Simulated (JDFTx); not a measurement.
## Si: band-structure run

- system: Si (Fd-3m, 2 atoms in the cell)
- method: Kohn-Sham DFT of a periodic cell, SCAN, SG15-PBE-1.2, no spin polarisation (JDFTx 1.7.0 (patched build))

The structure derives from a Materials Project entry.

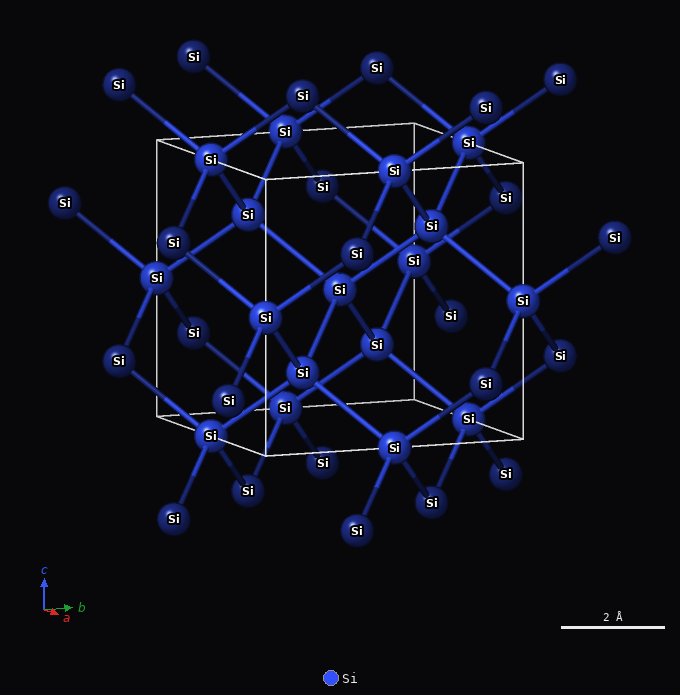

Fig. 1: The structure as given in the input (ball-and-stick view of the cell 4 times as large as that of the calculation, set on its symmetry axes, seen slightly off an axis; neighbours outside the cell are drawn fainter). An atom can appear more than once, as a periodic image. Near neighbours in the periodic cell (some may lie outside the picture): Si has 4 Si at 2.36 Å.

## Input
```
include Si.lattice
coords-type Lattice
include Si.ionpos

ion-species pseudo/Si.upf
elec-cutoff 40 320
elec-ex-corr mgga-x-scan mgga-c-scan
elec-smearing Fermi 0.0018374661
elec-n-bands 9
electronic-minimize nIterations 30 energyDiffThreshold 1e-06
davidson-band-ratio 1.3
forces-output-coords Cartesian
include path.kpoints
symmetries none
fix-electron-density run.$VAR

dump-name bands.$VAR
dump End Ecomponents EigStats BandEigs Kpoints Forces
```

## File Si.lattice
```
lattice \
    0.0000000000     5.1435532945     5.1435532945 \
    5.1435532945     0.0000000000     5.1435532945 \
    5.1435532945     5.1435532945     0.0000000000
```

## File Si.ionpos
```
ion Si     0.5000000000     0.5000000000     0.5000000000 1
ion Si     0.7500000000     0.7500000000     0.7500000000 1
```

## File path.kpoints
```
kpoint +0.0000000000 +0.0000000000 +0.0000000000 0.020000000000
kpoint +0.0714285714 +0.0000000000 +0.0714285714 0.020000000000
kpoint +0.1428571429 +0.0000000000 +0.1428571429 0.020000000000
kpoint +0.2142857143 +0.0000000000 +0.2142857143 0.020000000000
kpoint +0.2857142857 +0.0000000000 +0.2857142857 0.020000000000
kpoint +0.3571428571 +0.0000000000 +0.3571428571 0.020000000000
kpoint +0.4285714286 +0.0000000000 +0.4285714286 0.020000000000
kpoint +0.5000000000 +0.0000000000 +0.5000000000 0.020000000000
kpoint +0.5000000000 +0.0833333333 +0.5833333333 0.020000000000
kpoint +0.5000000000 +0.1666666667 +0.6666666667 0.020000000000
kpoint +0.5000000000 +0.2500000000 +0.7500000000 0.020000000000
kpoint +0.4375000000 +0.3125000000 +0.7500000000 0.020000000000
kpoint +0.3750000000 +0.3750000000 +0.7500000000 0.020000000000
kpoint +0.3281250000 +0.3281250000 +0.6562500000 0.020000000000
kpoint +0.2812500000 +0.2812500000 +0.5625000000 0.020000000000
kpoint +0.2343750000 +0.2343750000 +0.4687500000 0.020000000000
kpoint +0.1875000000 +0.1875000000 +0.3750000000 0.020000000000
kpoint +0.1406250000 +0.1406250000 +0.2812500000 0.020000000000
kpoint +0.0937500000 +0.0937500000 +0.1875000000 0.020000000000
kpoint +0.0468750000 +0.0468750000 +0.0937500000 0.020000000000
kpoint +0.0000000000 +0.0000000000 +0.0000000000 0.020000000000
kpoint +0.0833333333 +0.0833333333 +0.0833333333 0.020000000000
kpoint +0.1666666667 +0.1666666667 +0.1666666667 0.020000000000
kpoint +0.2500000000 +0.2500000000 +0.2500000000 0.020000000000
kpoint +0.3333333333 +0.3333333333 +0.3333333333 0.020000000000
kpoint +0.4166666667 +0.4166666667 +0.4166666667 0.020000000000
kpoint +0.5000000000 +0.5000000000 +0.5000000000 0.020000000000
kpoint +0.5250000000 +0.4500000000 +0.5250000000 0.020000000000
kpoint +0.5500000000 +0.4000000000 +0.5500000000 0.020000000000
kpoint +0.5750000000 +0.3500000000 +0.5750000000 0.020000000000
kpoint +0.6000000000 +0.3000000000 +0.6000000000 0.020000000000
kpoint +0.6250000000 +0.2500000000 +0.6250000000 0.020000000000
kpoint +0.5625000000 +0.2500000000 +0.6875000000 0.020000000000
kpoint +0.5000000000 +0.2500000000 +0.7500000000 0.020000000000
kpoint +0.5000000000 +0.2916666667 +0.7083333333 0.020000000000
kpoint +0.5000000000 +0.3333333333 +0.6666666667 0.020000000000
kpoint +0.5000000000 +0.3750000000 +0.6250000000 0.020000000000
kpoint +0.5000000000 +0.4166666667 +0.5833333333 0.020000000000
kpoint +0.5000000000 +0.4583333333 +0.5416666667 0.020000000000
kpoint +0.5000000000 +0.5000000000 +0.5000000000 0.020000000000
kpoint +0.4791666667 +0.4791666667 +0.5416666667 0.020000000000
kpoint +0.4583333333 +0.4583333333 +0.5833333333 0.020000000000
kpoint +0.4375000000 +0.4375000000 +0.6250000000 0.020000000000
kpoint +0.4166666667 +0.4166666667 +0.6666666667 0.020000000000
kpoint +0.3958333333 +0.3958333333 +0.7083333333 0.020000000000
kpoint +0.3750000000 +0.3750000000 +0.7500000000 0.020000000000
kpoint +0.6250000000 +0.2500000000 +0.6250000000 0.020000000000
kpoint +0.5833333333 +0.1666666667 +0.5833333333 0.020000000000
kpoint +0.5416666667 +0.0833333333 +0.5416666667 0.020000000000
kpoint +0.5000000000 +0.0000000000 +0.5000000000 0.020000000000
```

Machine: 1 thread of Intel Xeon (Sapphire Rapids), 32 GiB of memory available, shared host.

Command:
```bash
jdftx -c 1 -i bands.in -o bands.out
```

## What the program printed
```
*************** JDFTx 1.7.0 (patched build) ***************

Input parsed successfully to the following command list (including defaults):
[... the input with its defaults ...]

---------- Initializing the Grid ----------
R =
[            0      5.14355      5.14355  ]
[      5.14355            0      5.14355  ]
[      5.14355      5.14355            0  ]
unit cell volume = 272.157
G =
[  -0.610783   0.610783   0.610783  ]
[   0.610783  -0.610783   0.610783  ]
[   0.610783   0.610783  -0.610783  ]
Minimum fftbox size, Smin = [  60  60  60  ]
Chosen fftbox size, S = [  60  60  60  ]

---------- Initializing tighter grid for wavefunction operations ----------
R =
[            0      5.14355      5.14355  ]
[      5.14355            0      5.14355  ]
[      5.14355      5.14355            0  ]
unit cell volume = 272.157
G =
[  -0.610783   0.610783   0.610783  ]
[   0.610783  -0.610783   0.610783  ]
[   0.610783   0.610783  -0.610783  ]
Minimum fftbox size, Smin = [  44  44  44  ]
Chosen fftbox size, S = [  48  48  48  ]

---------- Exchange Correlation functional ----------
Initialized LibXC exchange functional 'SCAN exchange of Sun, Ruzsinszky, and Perdew'
Initialized LibXC correlation functional 'SCAN correlation of Sun, Ruzsinszky, and Perdew'

---------- Setting up pseudopotentials ----------
Width of ionic core gaussian charges (only for fluid interactions / plotting) set to 0

Reading pseudopotential file 'pseudo/Si.upf':
  'Si' pseudopotential, 'PBE' functional
  Generated using ONCVPSP code by D. R. Hamann
  4 valence electrons, 0 orbitals, 4 projectors, 602 radial grid points, with lMax = 1
  Core radius for overlap checks: 2.98 bohrs.

Initialized 1 species with 2 total atoms.

Folded 50 k-points by 1x1x1 to 50 k-points.

---------- Setting up k-points, bands, fillings ----------
No reducable k-points.
Computing the number of bands and number of electrons
Calculating initial fillings.
nElectrons:   8.000000   nBands: 9   nStates: 50

----- Setting up reduced wavefunction bases (one per k-point) -----
average nbasis = 3287.360 , ideal nbasis = 3288.544

---------- Setting up ewald sum ----------
Optimum gaussian width for ewald sums = 2.336113 bohr.
Real space sum over 1331 unit cells with max indices [  5  5  5  ]
Reciprocal space sum over 2197 terms with max indices [  6  6  6  ]

---------- Allocating electronic variables ----------
Reading n from file 'run.n' ... done
Reading tau from file 'run.tau' ... done
Initializing wave functions:  (No orbitals for LCAO)  bandwidth-limited random numbers

----------- Band structure minimization -------------
Minimization will be done independently for each quantum number.

---- Minimization of quantum number:     0  [ +0.0000000 +0.0000000 +0.0000000 ]  0.040000000 ----
BandDavidson: Iter:   0  Eband: +0.159388552811284
BandDavidson: Iter:   1  Eband: +0.103469456046522  dEband: -5.591910e-02
BandDavidson: Iter:   2  Eband: +0.094350032065870  dEband: -9.119424e-03
BandDavidson: Iter:   3  Eband: +0.092723790445465  dEband: -1.626242e-03
[... 764 lines of inner loops ...]
BandDavidson: Iter:  17  Eband: +0.099392431012086  dEband: -1.420163e-06
BandDavidson: Iter:  18  Eband: +0.099391539629512  dEband: -8.913826e-07
BandDavidson: Converged (dEband<1.000000e-06)
	FillingsUpdate:  mu: +0.238185916  nElectrons: 8.000000

Dumping 'bands.eigStats' ...
	eMin: -0.235918 at state 0 ( [ +0.000000 +0.000000 +0.000000 ] spin 0 )
	HOMO: +0.221373 at state 20 ( [ +0.000000 +0.000000 +0.000000 ] spin 0 )
	mu  : +0.238186
	LUMO: +0.252167 at state 6 ( [ +0.428571 +0.000000 +0.428571 ] spin 0 )
	eMax: +0.661635 at state 6 ( [ +0.428571 +0.000000 +0.428571 ] spin 0 )
	HOMO-LUMO gap: +0.030794
	Optical gap  : +0.107408 at state 20 ( [ +0.000000 +0.000000 +0.000000 ] spin 0 )
Done!
```

## Results in brief

| quantity | value |
| --- | --- |
| outcome | converged |
| space group (tolerance 0.01 Å) | Fd-3m (227) |
| electrons treated | 8 |
| gap on the band path | 0.84 eV |
| wall time | 58 s |
| peak memory | 0.09 GiB |

Points of doubt noted for this run: metagga forces on grid.
